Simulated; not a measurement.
**GaF (triplet): PBE, r2SCAN, PBE0, B3LYP, wB97M-V, HSE06, B2PLYP over vertical spin and charge gaps, cc-pVTZ**

Aim: run GaF (triplet) with these functionals over vertical spin and charge gaps, and hold them against the top wave-function level at the same points.

The runs use an electronic-structure code, Gaussian basis; cc-pVTZ, all electrons in the functionals, frozen cores in the correlation of double hybrids and RPA.

The runs, in order: PBE, r2SCAN, PBE0, B3LYP, wB97M-V, HSE06, B2PLYP, at charge 0, triplet; charge 0, singlet; charge 0, quintet; charge 1, doublet; charge 1, quartet (not every functional at every point).

26 further runs of the same task are left out: 11 for a known fault of the program, 6 that didn't finish, 9 set aside as unsound or not needed. Runs told in other sessions of the task aren't counted.

## Step 1: The system

The geometry is a PBE0/def2-TZVP stationary point (not a proven minimum). No spin-orbit coupling is included. The filled d shell of Ga may be among the frozen orbitals whatever the setting's name suggests.

2 atoms, charge 0, spin multiplicity 3.

Atoms are counted from 1 here; the program's logs count them from 0.

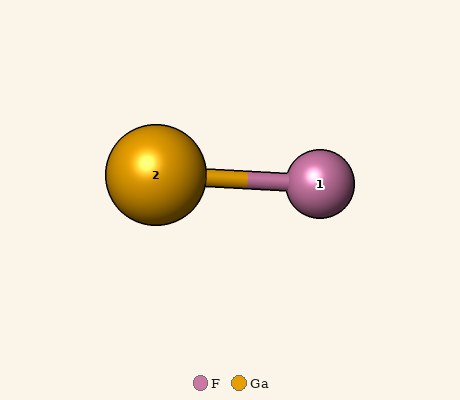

The structure; fluorine pink, gallium amber; atoms are numbered from 1 in the order of the file.

No dispersion term is added; wB97M-V holds VV10 nonlocal correlation. B3LYP takes the VWN-RPA correlation. HSE06 is the plane-wave form.

The geometry shown and the zero of energy belong to the point charge 0, triplet. The yardstick, UCCSD(T), and other wave-function levels (R restricted, U unrestricted, valence and pair active spaces) come from earlier runs.

## Step 2: PBE, charge 0, triplet

in.yaml reads:

```yaml
crystal:
  periodic: [false, false, false]
  atoms:
    - {symbol: F, position_ang: [0.000000, 0.000000, 0.000000]}
    - {symbol: Ga, position_ang: [0.000000, 0.000000, 1.763700]}
basis:
  gaussian: {orbitals: cc-pVTZ}
magnetization: {spin_polarized: true, initial_magnetization: 2}
hamiltonian: {xc: {name: PBE}}
output: {orbitals: {seedname: orbitals}}
```

The run is started by

```bash
dft run in.yaml --threads 1 --pin off --events-out ev --progress --plain --max-ram 2393MiB
```

The program printed, shortened:

```text
Functional definition: PBE
  name "PBE"
  cite "Perdew, Burke & Ernzerhof, Phys. Rev. Lett. 77, 3865 (1996) doi:10.1103/PhysRevLett.77.3865"
  parent pbe
[...]
509 factors; their error is unknown
[...]
mean field -55083.90789400 eV, -2024.2962778906 hartree, gradient 2.3e-5 eV, S^2 2.001759; 4 other end points of the search recorded, 0 dependent functions left out
reference -55083.90792834 eV, -2024.2962791526 hartree; 21, 19 occupied and 52, 54 virtual orbitals, 509 factors
Total energy: -55083.90792834 eV, -2024.2962791526 hartree
```

It took 4.5 s on 1 thread of Arm Neoverse V1, shared host.

From the report: ⟨S²⟩ of the determinant 2.002 (pure triplet: 2.00).

## Step 3: PBE, charge 0, singlet

in.yaml: that of step 2 with these lines changed.

```diff
@@ -7,3 +7,2 @@
   gaussian: {orbitals: cc-pVTZ}
-magnetization: {spin_polarized: true, initial_magnetization: 2}
 hamiltonian: {xc: {name: PBE}}
```

Same command.

The program printed, shortened:

```text
Functional definition: PBE
  name "PBE"
  cite "Perdew, Burke & Ernzerhof, Phys. Rev. Lett. 77, 3865 (1996) doi:10.1103/PhysRevLett.77.3865"
  parent pbe
[...]
509 factors; their error is unknown
[...]
mean field -55087.87383774 eV, -2024.4420236349 hartree, gradient 4.4e-5 eV, S^2 0.000000; 0 other end points of the search recorded, 0 dependent functions left out
reference -55087.87386682 eV, -2024.4420247036 hartree; 20, 20 occupied and 53, 53 virtual orbitals, 509 factors
Total energy: -55087.87386682 eV, -2024.4420247036 hartree
```

Run time: 0.81 s. Hardware: 1 thread of Arm Neoverse V1, shared host.

From charge 0, triplet: -382.7 kJ/mol.

## Step 4: PBE, charge 0, quintet

in.yaml: that of step 3 with these lines changed.

```diff
@@ -7,2 +7,3 @@
   gaussian: {orbitals: cc-pVTZ}
+magnetization: {spin_polarized: true, initial_magnetization: 4}
 hamiltonian: {xc: {name: PBE}}
```

The command is unchanged.

The program printed, shortened:

```text
Functional definition: PBE
  name "PBE"
  cite "Perdew, Burke & Ernzerhof, Phys. Rev. Lett. 77, 3865 (1996) doi:10.1103/PhysRevLett.77.3865"
  parent pbe
[...]
509 factors; their error is unknown
[...]
mean field -55075.97027872 eV, -2024.0045759095 hartree, gradient 4.8e-5 eV, S^2 6.002527; 2 other end points of the search recorded, 0 dependent functions left out
reference -55075.97031302 eV, -2024.0045771698 hartree; 22, 18 occupied and 51, 55 virtual orbitals, 509 factors
Total energy: -55075.97031302 eV, -2024.0045771698 hartree
```

Run time: 2.6 s. Hardware: 1 thread of Arm Neoverse V1, shared host.

From the report: ⟨S²⟩ of the determinant 6.003 (pure quintet: 6.00).

From charge 0, triplet: +765.9 kJ/mol.

## Step 5: PBE, charge 1, doublet

in.yaml: that of step 4 with these lines changed.

```diff
@@ -7,3 +7,4 @@
   gaussian: {orbitals: cc-pVTZ}
-magnetization: {spin_polarized: true, initial_magnetization: 4}
+total_charge: 1
+magnetization: {spin_polarized: true, initial_magnetization: 1}
 hamiltonian: {xc: {name: PBE}}
```

Launched as before.

The program printed, shortened:

```text
Functional definition: PBE
  name "PBE"
  cite "Perdew, Burke & Ernzerhof, Phys. Rev. Lett. 77, 3865 (1996) doi:10.1103/PhysRevLett.77.3865"
  parent pbe
[...]
509 factors; their error is unknown
[...]
mean field -55077.48652441 eV, -2024.0602969109 hartree, gradient 1.2e-5 eV, S^2 0.752068; 0 other end points of the search recorded, 0 dependent functions left out
reference -55077.48656222 eV, -2024.0602983004 hartree; 20, 19 occupied and 53, 54 virtual orbitals, 509 factors
Total energy: -55077.48656222 eV, -2024.0602983004 hartree
```

Wall time 1.7 s (1 thread of Arm Neoverse V1, shared host).

From the report: ⟨S²⟩ of the determinant 0.752 (pure doublet: 0.75).

From charge 0, triplet: +619.6 kJ/mol.

## Step 6: PBE, charge 1, quartet

in.yaml: that of step 5 with these lines changed.

```diff
@@ -8,3 +8,3 @@
 total_charge: 1
-magnetization: {spin_polarized: true, initial_magnetization: 1}
+magnetization: {spin_polarized: true, initial_magnetization: 3}
 hamiltonian: {xc: {name: PBE}}
```

Same command.

The program printed, shortened:

```text
Functional definition: PBE
  name "PBE"
  cite "Perdew, Burke & Ernzerhof, Phys. Rev. Lett. 77, 3865 (1996) doi:10.1103/PhysRevLett.77.3865"
  parent pbe
[...]
509 factors; their error is unknown
[...]
mean field -55069.48749824 eV, -2023.7663381212 hartree, gradient 1.2e-5 eV, S^2 3.752270; 9 other end points of the search recorded, 0 dependent functions left out
reference -55069.48753572 eV, -2023.7663394983 hartree; 21, 18 occupied and 52, 55 virtual orbitals, 509 factors
Total energy: -55069.48753572 eV, -2023.7663394983 hartree
```

Wall time 7.5 s (1 thread of Arm Neoverse V1, shared host).

From the report: ⟨S²⟩ of the determinant 3.752 (pure quartet: 3.75).

From charge 0, triplet: +1391.4 kJ/mol.

## Step 7: r2SCAN, charge 0, triplet

in.yaml reads:

```yaml
crystal:
  periodic: [false, false, false]
  atoms:
    - {symbol: F, position_ang: [0.000000, 0.000000, 0.000000]}
    - {symbol: Ga, position_ang: [0.000000, 0.000000, 1.763700]}
basis:
  gaussian: {orbitals: cc-pVTZ}
magnetization: {spin_polarized: true, initial_magnetization: 2}
hamiltonian: {xc: {name: r2SCAN}}
```

The command is unchanged.

The program printed, shortened:

```text
Functional definition: r2SCAN
  name "r2SCAN"
  cite "Furness, Kaplan, Ning, Perdew & Sun, J. Phys. Chem. Lett. 11, 8208 (2020) doi:10.1021/acs.jpclett.0c02405"
  cite "Furness, Kaplan, Ning, Perdew & Sun, J. Phys. Chem. Lett. 11, 9248 (2020) doi:10.1021/acs.jpclett.0c03077"
  parent r2scan
[...]
509 factors; their error is unknown
[...]
mean field -55093.05943118 eV, -2024.6325906789 hartree, gradient 9.6e-6 eV, S^2 2.003455; 1 other end points of the search recorded, 0 dependent functions left out
reference -55093.05944693 eV, -2024.6325912577 hartree; 21, 19 occupied and 52, 54 virtual orbitals, 509 factors
Total energy: -55093.05944693 eV, -2024.6325912577 hartree
```

It took 6.5 s on 1 thread of Arm Neoverse V1, shared host.

From the report: ⟨S²⟩ of the determinant 2.003 (pure triplet: 2.00).

## Step 8: r2SCAN, charge 0, singlet

in.yaml: that of step 7 with these lines changed.

```diff
@@ -7,3 +7,2 @@
   gaussian: {orbitals: cc-pVTZ}
-magnetization: {spin_polarized: true, initial_magnetization: 2}
 hamiltonian: {xc: {name: r2SCAN}}
```

Launched as before.

The program printed, shortened:

```text
Functional definition: r2SCAN
  name "r2SCAN"
  cite "Furness, Kaplan, Ning, Perdew & Sun, J. Phys. Chem. Lett. 11, 8208 (2020) doi:10.1021/acs.jpclett.0c02405"
  cite "Furness, Kaplan, Ning, Perdew & Sun, J. Phys. Chem. Lett. 11, 9248 (2020) doi:10.1021/acs.jpclett.0c03077"
  parent r2scan
[...]
509 factors; their error is unknown
[...]
mean field -55096.81364535 eV, -2024.7705555050 hartree, gradient 2.1e-6 eV, S^2 0.000000; 0 other end points of the search recorded, 0 dependent functions left out
reference -55096.81365474 eV, -2024.7705558501 hartree; 20, 20 occupied and 53, 53 virtual orbitals, 509 factors
Total energy: -55096.81365474 eV, -2024.7705558501 hartree
```

Run time: 2.1 s. Hardware: 1 thread of Arm Neoverse V1, shared host.

From charge 0, triplet: -362.2 kJ/mol.

## Step 9: r2SCAN, charge 0, quintet

in.yaml: that of step 8 with these lines changed.

```diff
@@ -7,2 +7,4 @@
   gaussian: {orbitals: cc-pVTZ}
+magnetization: {spin_polarized: true, initial_magnetization: 4}
 hamiltonian: {xc: {name: r2SCAN}}
+output: {forces: true}
```

Launched as before.

The program printed, shortened:

```text
Functional definition: r2SCAN
  name "r2SCAN"
  cite "Furness, Kaplan, Ning, Perdew & Sun, J. Phys. Chem. Lett. 11, 8208 (2020) doi:10.1021/acs.jpclett.0c02405"
  cite "Furness, Kaplan, Ning, Perdew & Sun, J. Phys. Chem. Lett. 11, 9248 (2020) doi:10.1021/acs.jpclett.0c03077"
  parent r2scan
[...]
509 factors; their error is unknown
[...]
mean field -55085.58408239 eV, -2024.3578766779 hartree, gradient 5.0e-5 eV, S^2 6.005053; 1 other end points of the search recorded, 0 dependent functions left out
[...]
reference -55085.58409509 eV, -2024.3578771446 hartree; 22, 18 occupied and 51, 55 virtual orbitals, 509 factors
Total energy: -55085.58409509 eV, -2024.3578771446 hartree
Atom 0 at     0.000000     0.000000     0.000000 Å, force     0.000000     0.000000    -5.881970 eV/Å
Atom 1 at     0.000000     0.000000     1.763700 Å, force    -0.000000    -0.000000     5.881970 eV/Å
Dipole moment:    -0.000000    -0.000000    -0.469773 e Å
```

Run time: 6 s. Hardware: 1 thread of Arm Neoverse V1, shared host.

From the report: ⟨S²⟩ of the determinant 6.005 (pure quintet: 6.00).

From charge 0, triplet: +721.3 kJ/mol.

## Step 10: r2SCAN, charge 1, doublet

in.yaml: that of step 9 with these lines changed.

```diff
@@ -7,3 +7,4 @@
   gaussian: {orbitals: cc-pVTZ}
-magnetization: {spin_polarized: true, initial_magnetization: 4}
+total_charge: 1
+magnetization: {spin_polarized: true, initial_magnetization: 1}
 hamiltonian: {xc: {name: r2SCAN}}
```

The command is unchanged.

The program printed, shortened:

```text
Functional definition: r2SCAN
  name "r2SCAN"
  cite "Furness, Kaplan, Ning, Perdew & Sun, J. Phys. Chem. Lett. 11, 8208 (2020) doi:10.1021/acs.jpclett.0c02405"
  cite "Furness, Kaplan, Ning, Perdew & Sun, J. Phys. Chem. Lett. 11, 9248 (2020) doi:10.1021/acs.jpclett.0c03077"
  parent r2scan
[...]
509 factors; their error is unknown
[...]
mean field -55086.44627952 eV, -2024.3895618381 hartree, gradient 1.3e-5 eV, S^2 0.754740; 0 other end points of the search recorded, 0 dependent functions left out
[...]
reference -55086.44629506 eV, -2024.3895624090 hartree; 20, 19 occupied and 53, 54 virtual orbitals, 509 factors
Total energy: -55086.44629506 eV, -2024.3895624090 hartree
Atom 0 at     0.000000     0.000000     0.000000 Å, force    -0.000000     0.000000     1.424529 eV/Å
Atom 1 at     0.000000     0.000000     1.763700 Å, force    -0.000000    -0.000000    -1.424529 eV/Å
Dipole moment:    -0.000000    -0.000000     0.773836 e Å
```

Wall time 4.5 s (1 thread of Arm Neoverse V1, shared host).

From the report: ⟨S²⟩ of the determinant 0.755 (pure doublet: 0.75).

From charge 0, triplet: +638.1 kJ/mol.

## Step 11: r2SCAN, charge 1, quartet

in.yaml: that of step 10 with these lines changed.

```diff
@@ -8,3 +8,3 @@
 total_charge: 1
-magnetization: {spin_polarized: true, initial_magnetization: 1}
+magnetization: {spin_polarized: true, initial_magnetization: 3}
 hamiltonian: {xc: {name: r2SCAN}}
```

Same command.

The program printed, shortened:

```text
Functional definition: r2SCAN
  name "r2SCAN"
  cite "Furness, Kaplan, Ning, Perdew & Sun, J. Phys. Chem. Lett. 11, 8208 (2020) doi:10.1021/acs.jpclett.0c02405"
  cite "Furness, Kaplan, Ning, Perdew & Sun, J. Phys. Chem. Lett. 11, 9248 (2020) doi:10.1021/acs.jpclett.0c03077"
  parent r2scan
[...]
509 factors; their error is unknown
[...]
mean field -55078.93673341 eV, -2024.1135911088 hartree, gradient 8.8e-6 eV, S^2 3.754489; 7 other end points of the search recorded, 0 dependent functions left out
[...]
reference -55078.93674842 eV, -2024.1135916601 hartree; 21, 18 occupied and 52, 55 virtual orbitals, 509 factors
Total energy: -55078.93674842 eV, -2024.1135916601 hartree
Atom 0 at     0.000000     0.000000     0.000000 Å, force    -0.000000     0.000000    -5.344173 eV/Å
Atom 1 at     0.000000     0.000000     1.763700 Å, force    -0.000000    -0.000000     5.344173 eV/Å
Dipole moment:    -0.000000    -0.000000    -0.129973 e Å
```

It took 26 s on 1 thread of Arm Neoverse V1, shared host.

From the report: ⟨S²⟩ of the determinant 3.754 (pure quartet: 3.75).

From charge 0, triplet: +1362.6 kJ/mol.

## Step 12: PBE0, charge 0, triplet

in.yaml reads:

```yaml
crystal:
  periodic: [false, false, false]
  atoms:
    - {symbol: F, position_ang: [0.000000, 0.000000, 0.000000]}
    - {symbol: Ga, position_ang: [0.000000, 0.000000, 1.763700]}
basis:
  gaussian: {orbitals: cc-pVTZ}
magnetization: {spin_polarized: true, initial_magnetization: 2}
hamiltonian: {xc: {name: PBE0}}
output: {orbitals: {seedname: orbitals}}
```

The command is unchanged.

The program printed, shortened:

```text
Functional definition: PBE0
  name "PBE0"
  cite "Adamo & Barone, J. Chem. Phys. 110, 6158 (1999) doi:10.1063/1.478522"
  cite "Perdew, Burke & Ernzerhof, Phys. Rev. Lett. 77, 3865 (1996) doi:10.1103/PhysRevLett.77.3865"
  parent pbe
[...]
546 factors; their error is unknown
[...]
mean field -55084.96377071 eV, -2024.3350806442 hartree, gradient 4.3e-6 eV, S^2 2.002643; 0 other end points of the search recorded, 0 dependent functions left out
reference -55084.96379665 eV, -2024.3350815974 hartree; 21, 19 occupied and 52, 54 virtual orbitals, 546 factors
Total energy: -55084.96379665 eV, -2024.3350815974 hartree
```

Wall time 1.8 s (1 thread of Arm Neoverse V1, shared host).

From the report: ⟨S²⟩ of the determinant 2.003 (pure triplet: 2.00).

Orbitals, density, ELF and potential are computed afterwards from the orbital file.

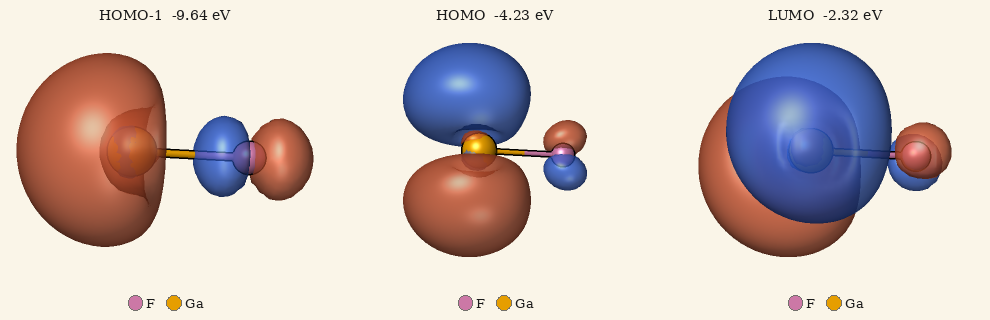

PBE0/cc-pVTZ orbitals (alpha spin) near the gap, drawn at the value that encloses 70 % of each; the two colours are the two signs.

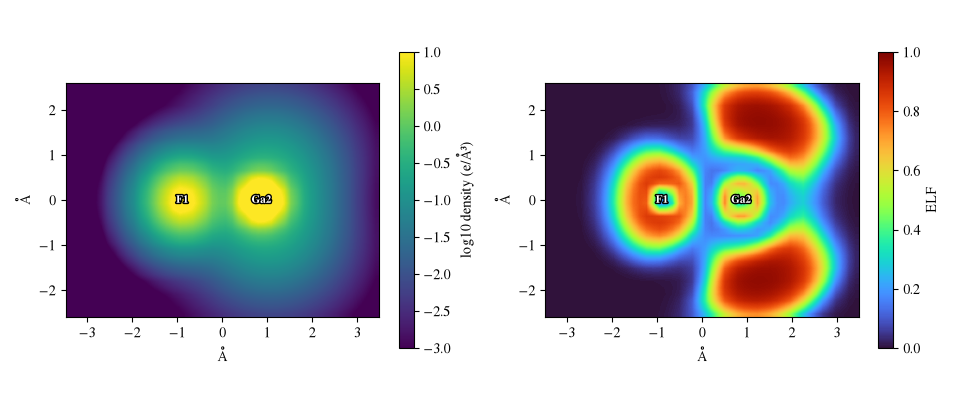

Density (left) and ELF (right) in a plane through or near 2 of the atoms.

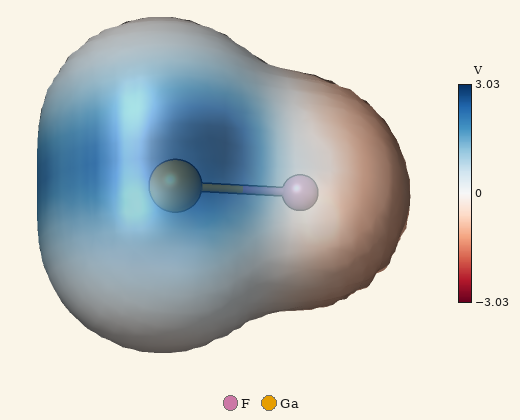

Electrostatic potential on the surface of density 0.002 e/bohr³; red is low, blue high. It runs from -1.13 V near F1 to 3.03 V near Ga2.

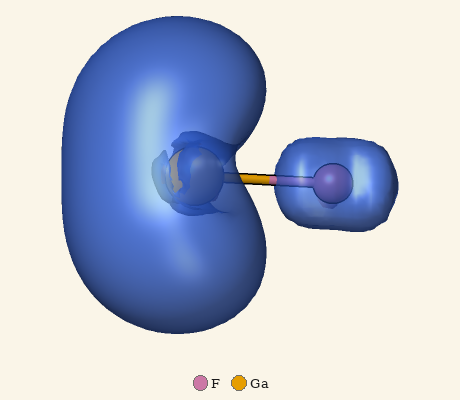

Spin density at ±0.03 e/Å³ (alpha excess blue, beta excess red).

## Step 13: PBE0, charge 0, singlet

in.yaml: that of step 12 with these lines changed.

```diff
@@ -7,3 +7,2 @@
   gaussian: {orbitals: cc-pVTZ}
-magnetization: {spin_polarized: true, initial_magnetization: 2}
 hamiltonian: {xc: {name: PBE0}}
```

Same command.

The program printed, shortened:

```text
Functional definition: PBE0
  name "PBE0"
  cite "Adamo & Barone, J. Chem. Phys. 110, 6158 (1999) doi:10.1063/1.478522"
  cite "Perdew, Burke & Ernzerhof, Phys. Rev. Lett. 77, 3865 (1996) doi:10.1103/PhysRevLett.77.3865"
  parent pbe
[...]
546 factors; their error is unknown
[...]
mean field -55088.78772262 eV, -2024.4756082847 hartree, gradient 4.6e-5 eV, S^2 0.000000; 0 other end points of the search recorded, 0 dependent functions left out
reference -55088.78774450 eV, -2024.4756090889 hartree; 20, 20 occupied and 53, 53 virtual orbitals, 546 factors
Total energy: -55088.78774450 eV, -2024.4756090889 hartree
```

Run time: 0.9 s. Hardware: 1 thread of Arm Neoverse V1, shared host.

From charge 0, triplet: -369.0 kJ/mol.

## Step 14: PBE0, charge 0, quintet

in.yaml: that of step 13 with these lines changed.

```diff
@@ -7,3 +7,4 @@
   gaussian: {orbitals: cc-pVTZ}
+magnetization: {spin_polarized: true, initial_magnetization: 4}
 hamiltonian: {xc: {name: PBE0}}
-output: {orbitals: {seedname: orbitals}}
+output: {forces: true, orbitals: {seedname: orbitals}}
```

Same command.

The program printed, shortened:

```text
Functional definition: PBE0
  name "PBE0"
  cite "Adamo & Barone, J. Chem. Phys. 110, 6158 (1999) doi:10.1063/1.478522"
  cite "Perdew, Burke & Ernzerhof, Phys. Rev. Lett. 77, 3865 (1996) doi:10.1103/PhysRevLett.77.3865"
  parent pbe
[...]
546 factors; their error is unknown
[...]
mean field -55077.46937685 eV, -2024.0596667497 hartree, gradient 3.3e-5 eV, S^2 6.003135; 1 other end points of the search recorded, 0 dependent functions left out
[...]
reference -55077.46940268 eV, -2024.0596676987 hartree; 22, 18 occupied and 51, 55 virtual orbitals, 546 factors
Total energy: -55077.46940268 eV, -2024.0596676987 hartree
Atom 0 at     0.000000     0.000000     0.000000 Å, force    -0.000000    -0.000000    -6.040607 eV/Å
Atom 1 at     0.000000     0.000000     1.763700 Å, force    -0.000000     0.000000     6.040607 eV/Å
Dipole moment:    -0.000000    -0.000000    -0.465665 e Å
```

Wall time 2.6 s (1 thread of Arm Neoverse V1, shared host).

From the report: ⟨S²⟩ of the determinant 6.003 (pure quintet: 6.00).

From charge 0, triplet: +723.1 kJ/mol.

The fields below are evaluated on a grid from the run's orbitals.

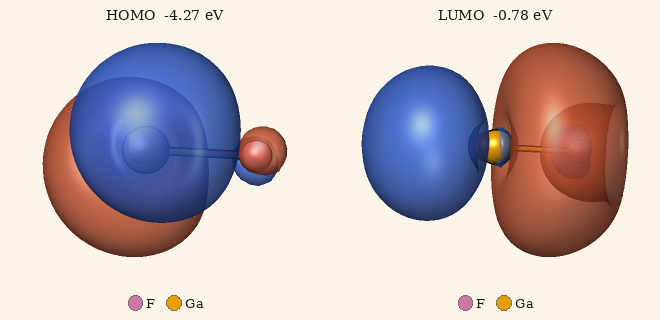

PBE0/cc-pVTZ orbitals (alpha spin) near the gap, drawn at the value that encloses 70 % of each; the two colours are the two signs.

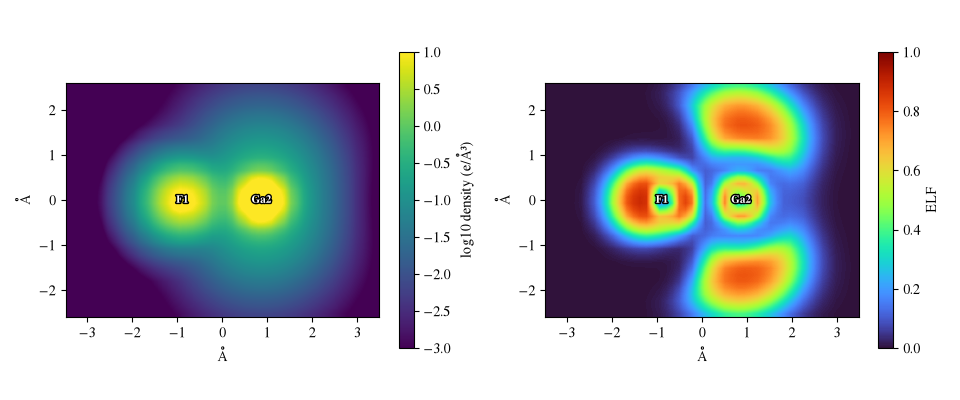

Density (left) and ELF (right) in a plane through or near 2 of the atoms.

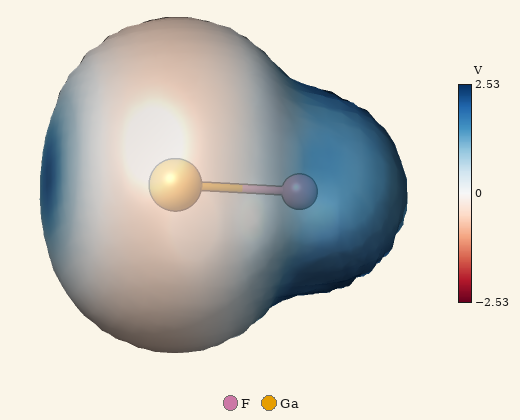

Electrostatic potential on the surface of density 0.002 e/bohr³; red is low, blue high. It runs from -0.55 V near Ga2 to 2.53 V near F1.

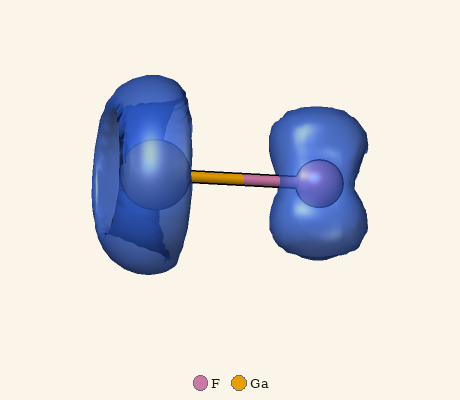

Spin density at ±0.2 e/Å³ (alpha excess blue, beta excess red).

## Step 15: PBE0, charge 1, doublet

in.yaml: that of step 14 with these lines changed.

```diff
@@ -7,3 +7,4 @@
   gaussian: {orbitals: cc-pVTZ}
-magnetization: {spin_polarized: true, initial_magnetization: 4}
+total_charge: 1
+magnetization: {spin_polarized: true, initial_magnetization: 1}
 hamiltonian: {xc: {name: PBE0}}
```

Same command.

The program printed, shortened:

```text
Functional definition: PBE0
  name "PBE0"
  cite "Adamo & Barone, J. Chem. Phys. 110, 6158 (1999) doi:10.1063/1.478522"
  cite "Perdew, Burke & Ernzerhof, Phys. Rev. Lett. 77, 3865 (1996) doi:10.1103/PhysRevLett.77.3865"
  parent pbe
[...]
546 factors; their error is unknown
[...]
mean field -55078.41909818 eV, -2024.0945683648 hartree, gradient 5.1e-5 eV, S^2 0.754933; 0 other end points of the search recorded, 0 dependent functions left out
[...]
reference -55078.41912661 eV, -2024.0945694094 hartree; 20, 19 occupied and 53, 54 virtual orbitals, 546 factors
Total energy: -55078.41912661 eV, -2024.0945694094 hartree
Atom 0 at     0.000000     0.000000     0.000000 Å, force    -0.000000    -0.000000     1.301327 eV/Å
Atom 1 at     0.000000     0.000000     1.763700 Å, force    -0.000000    -0.000000    -1.301327 eV/Å
Dipole moment:    -0.000000    -0.000000     0.802537 e Å
```

It took 2.1 s on 1 thread of Arm Neoverse V1, shared host.

From the report: ⟨S²⟩ of the determinant 0.755 (pure doublet: 0.75).

From charge 0, triplet: +631.5 kJ/mol.

## Step 16: PBE0, charge 1, quartet

in.yaml: that of step 15 with these lines changed.

```diff
@@ -8,3 +8,3 @@
 total_charge: 1
-magnetization: {spin_polarized: true, initial_magnetization: 1}
+magnetization: {spin_polarized: true, initial_magnetization: 3}
 hamiltonian: {xc: {name: PBE0}}
```

The command is unchanged.

The program printed, shortened:

```text
Functional definition: PBE0
  name "PBE0"
  cite "Adamo & Barone, J. Chem. Phys. 110, 6158 (1999) doi:10.1063/1.478522"
  cite "Perdew, Burke & Ernzerhof, Phys. Rev. Lett. 77, 3865 (1996) doi:10.1103/PhysRevLett.77.3865"
  parent pbe
[...]
546 factors; their error is unknown
[...]
mean field -55070.93987267 eV, -2023.8197118967 hartree, gradient 3.5e-7 eV, S^2 3.752859; 2 other end points of the search recorded, 0 dependent functions left out
[...]
reference -55070.93990092 eV, -2023.8197129350 hartree; 21, 18 occupied and 52, 55 virtual orbitals, 546 factors
Total energy: -55070.93990092 eV, -2023.8197129350 hartree
Atom 0 at     0.000000     0.000000     0.000000 Å, force    -0.000000    -0.000000    -5.507819 eV/Å
Atom 1 at     0.000000     0.000000     1.763700 Å, force    -0.000000     0.000000     5.507819 eV/Å
Dipole moment:    -0.000000    -0.000000    -0.119239 e Å
```

It took 6.5 s on 1 thread of Arm Neoverse V1, shared host.

From the report: ⟨S²⟩ of the determinant 3.753 (pure quartet: 3.75).

From charge 0, triplet: +1353.1 kJ/mol.

(Part 1 of 3 ends here.)
